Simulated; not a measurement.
# Single-point calculation, with input and output: SiOF₂

- system: SiOF₂
- method: RKS PBE-D4/def2-TZVPP

The geometry comes from this level: PBE0-D4/def2-TZVP.

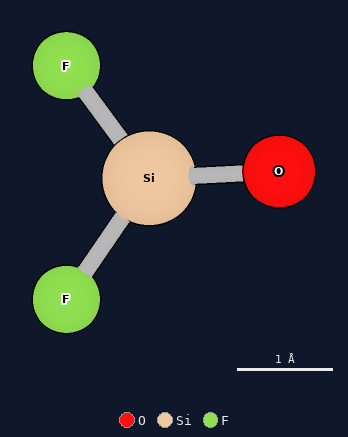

Fig. 1: The structure (ball-and-stick view, seen at a tilt).

## Input file
```yaml
crystal:
  periodic: [false, false, false]
  atoms:
    - {symbol: O, position_ang: [0.569578, -0.685601, -1.089883]}
    - {symbol: Si, position_ang: [0.431075, -0.573571, 0.400387]}
    - {symbol: F, position_ang: [1.108489, -1.464874, 1.493164]}
    - {symbol: F, position_ang: [-0.422797, 0.460473, 1.206066]}
basis:
  gaussian: {orbitals: def2-TZVPP}
hamiltonian: {xc: pbe, dispersion: d4}
```

Run on 2 threads of Arm Neoverse V1, 23 GiB of memory available, shared host.

Run as:
```bash
dft run in.yaml --threads 2 --pin off --events-out ev --progress --plain --max-ram 4352MiB
```

## Output
```
Functional definition: PBE
  name "PBE"
  cite "Perdew, Burke & Ernzerhof, Phys. Rev. Lett. 77, 3865 (1996) doi:10.1103/PhysRevLett.77.3865"
  parent pbe
  parameter kappa = 0.804
  parameter beta = 0.06672455060314922
  exchange = pbe_x(kappa = kappa, mu = beta*pi^2/3)
  correlation = pbe_c(beta = beta)
751 factors; their error is unknown
mean field evaluation 1: about -15342.8593 eV, gradient 8.4e1 eV
mean field evaluation 2: about -15218.8239 eV, gradient 2.1e2 eV
mean field evaluation 4: about -15353.6839 eV, gradient 1.9e1 eV
mean field evaluation 8: about -15354.2267 eV, gradient 1.1e-1 eV
mean field evaluation 16: about -15354.2103 eV, gradient 4.2e-5 eV
mean field -15354.21026687 eV, -564.2568198501 hartree, gradient 4.3e-5 eV, S^2 0.000000; 0 other end points of the search recorded, 0 dependent functions left out
reference -15354.21029726 eV, -564.2568209669 hartree; 20, 20 occupied and 115, 115 virtual orbitals, 751 factors
Total energy: -15354.27570110 eV, -564.2592245135 hartree
```

## Key numbers

```json
{"quantity": "outcome", "value": "converged"}
{"quantity": "total energy", "value": "−15354.2757 eV"}
{"quantity": "mean-field energy", "value": "−15354.2103 eV"}
{"quantity": "dispersion energy", "value": "−0.0654 eV"}
{"quantity": "SCF solution under orbital rotations", "value": "stable"}
{"quantity": "wall time", "value": "1 s (CPU time 1.9 s)"}
{"quantity": "peak memory", "value": "0.13 GiB"}
```
